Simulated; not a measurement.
**Si4H11ClF2: single-point calculation**

The run: single-point calculation of Si4H11ClF2. Method and program: RKS PBE0-D4/def2-TZVPP.

The geometry is the reactant side of a reaction. The geometry comes from this level: PBE0-D4/def2-TZVP.

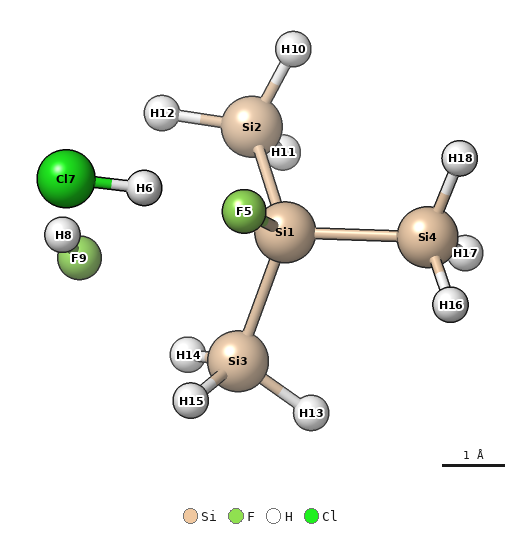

*The structure as given in the input (ball-and-stick view, seen at a tilt; atoms are numbered from 1 in the order of the input).*

Bond lengths as drawn: Cl–H 1.29 Å, F–H 0.93 Å, F–Si 1.65 Å, H–Si 1.48 to 1.49 Å and Si–Si 2.34 to 2.35 Å.

### Results in brief

```tsv
quantity	value
outcome	converged
total energy	−49629.5332 eV
mean-field energy	−49629.0950 eV
dispersion energy	−0.4382 eV
SCF solution under orbital rotations	stable
HOMO	−7.93 eV
LUMO	−1.46 eV
hardware	4 CPU threads and a GPU, shared host
wall time	3.2 s (CPU time 4.5 s)
peak memory	0.98 GiB
```

### Input file
```yaml
crystal:
  periodic: [false, false, false]
  atoms:
    - {symbol: Si, position_ang: [-0.465057, -0.146206, -0.140719]}
    - {symbol: Si, position_ang: [-0.265723, -0.172931, 2.193715]}
    - {symbol: Si, position_ang: [1.385263, -1.120759, -1.220611]}
    - {symbol: Si, position_ang: [-2.428071, -1.249934, -0.791114]}
    - {symbol: F, position_ang: [-0.611097, 1.417976, -0.636309]}
    - {symbol: H, position_ang: [0.257410, 3.037188, -0.516900]}
    - {symbol: Cl, position_ang: [1.154446, 3.942709, -0.290730]}
    - {symbol: H, position_ang: [2.337274, 2.189420, 0.181472]}
    - {symbol: F, position_ang: [2.579376, 1.298779, 0.325444]}
    - {symbol: H, position_ang: [-1.536216, 0.262898, 2.834389]}
    - {symbol: H, position_ang: [0.004224, -1.584895, 2.580151]}
    - {symbol: H, position_ang: [0.845352, 0.694452, 2.658367]}
    - {symbol: H, position_ang: [0.911077, -2.356569, -1.905651]}
    - {symbol: H, position_ang: [2.449049, -1.495667, -0.257911]}
    - {symbol: H, position_ang: [1.905391, -0.180565, -2.245840]}
    - {symbol: H, position_ang: [-2.566016, -1.266002, -2.272039]}
    - {symbol: H, position_ang: [-2.321222, -2.651714, -0.301094]}
    - {symbol: H, position_ang: [-3.635260, -0.618080, -0.194718]}
basis:
  gaussian: {orbitals: def2-TZVPP}
hamiltonian: {xc: pbe0, dispersion: d4}
output: {orbitals: {seedname: orbitals}}
```

Command:
```bash
dft run in.yaml --threads 4 --pin off --events-out ev --progress --plain --max-ram 66560MiB --backend cuda --devices 0, --max-vram 37GiB
```

### Log
```
Functional definition: PBE0
  name "PBE0"
  cite "Adamo & Barone, J. Chem. Phys. 110, 6158 (1999) doi:10.1063/1.478522"
  cite "Perdew, Burke & Ernzerhof, Phys. Rev. Lett. 77, 3865 (1996) doi:10.1103/PhysRevLett.77.3865"
  parent pbe
  parameter a = 0.25
  parameter kappa = 0.804
  parameter beta = 0.06672455060314922
  exchange = (1 - a)*pbe_x(kappa = kappa, mu = beta*pi^2/3) + a*exact_x
  correlation = pbe_c(beta = beta)
2450 factors; their error is unknown
mean field evaluation 1: about -49626.1001 eV, gradient 4.3e1 eV
mean field evaluation 2: about -49623.8993 eV, gradient 6.2e1 eV
mean field evaluation 4: about -49628.9668 eV, gradient 2.6e0 eV
mean field evaluation 8: about -49628.9773 eV, gradient 3.4e-2 eV
mean field evaluation 16: about -49629.0950 eV, gradient 3.4e-5 eV
mean field -49629.09496733 eV, -1823.8356002407 hartree, gradient 3.4e-5 eV, S^2 0.000000; 0 other end points of the search recorded, 0 dependent functions left out
reference -49629.09501621 eV, -1823.8356020371 hartree; 51, 51 occupied and 375, 375 virtual orbitals, 2450 factors
Total energy: -49629.53323960 eV, -1823.8517064495 hartree
```

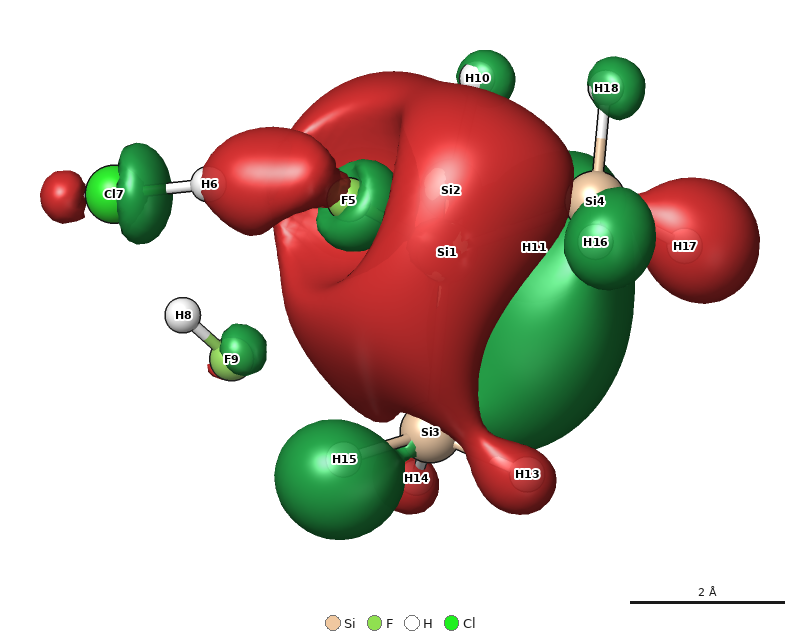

*The LUMO at ±0.06 Å⁻³ᐟ² (green and red are the two phases), seen at a tilt.*

By Hirshfeld shares it lies mainly on Si1 (35 %), Si2 (10 %), Si3 (10 %) and Si4 (10 %). Its energy is −1.46 eV.

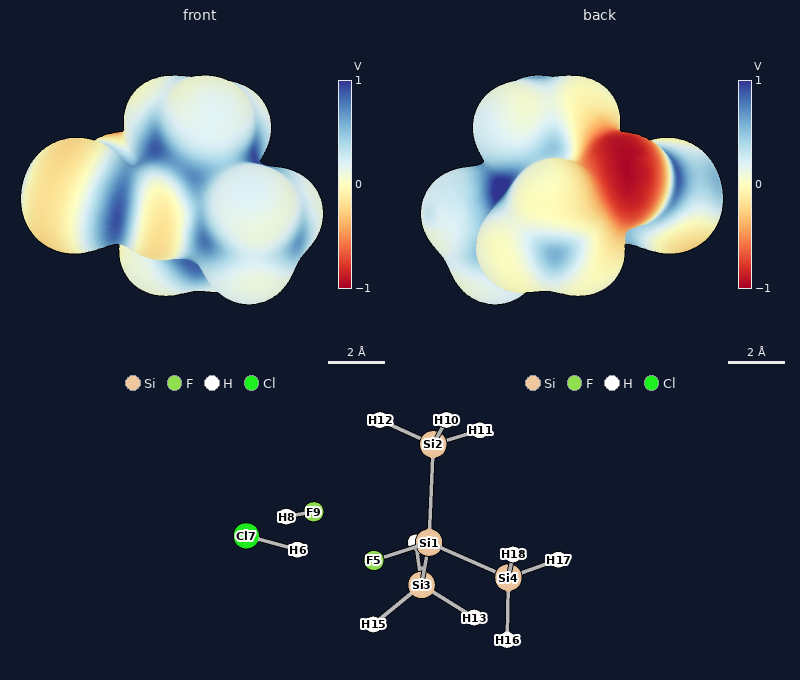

*The molecular electrostatic potential painted on the density surface at 0.001 e/bohr³, seen at a tilt and from behind; red is negative and blue positive. The bare structure is drawn below in the same view.*

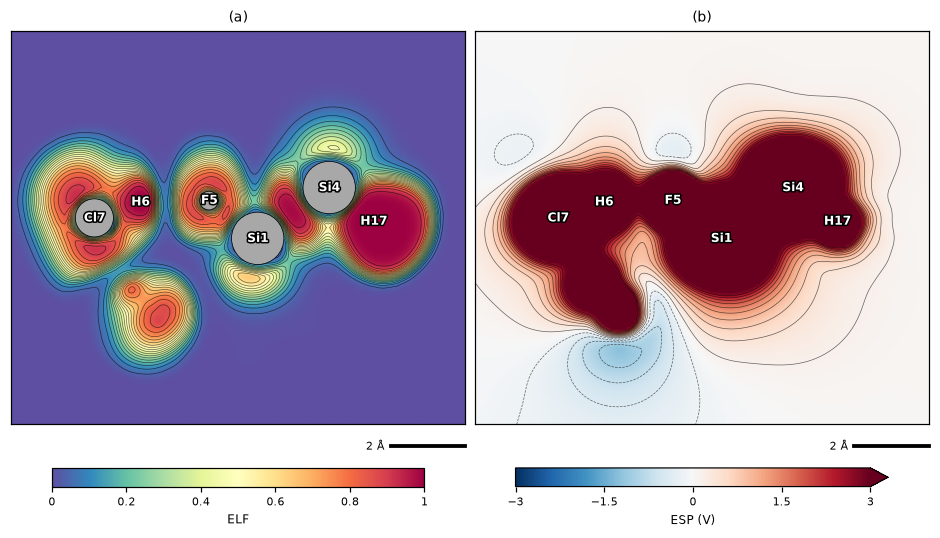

*(a) electron localisation function; (b) molecular electrostatic potential on the plane of atoms Si4, Si1 and F5. Grey discs, where drawn, cover atomic cores.*

Atoms in the plane: Si, F, H and Cl. Si–F (1.65 Å): the ELF peaks at about 0.85 between the atoms. Si–H (1.49 Å): the ELF climbs to about 1 towards the hydrogen.

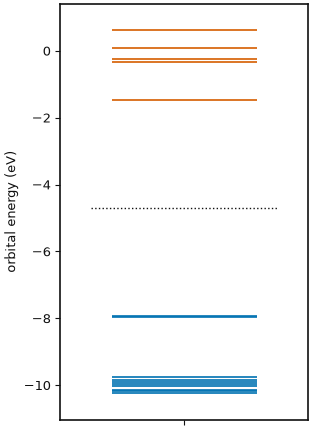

*Orbital energies near the frontier; the dotted line parts filled from empty levels, and levels within 0.02 eV of each other stand side by side.*

Highest filled −7.93 eV, lowest empty −1.46 eV, 6.47 eV apart.

Hardware used: one NVIDIA H100 GPU, with 4 threads of AMD EPYC 7R13. The machine and GPU were shared with other jobs. The program was a development build.
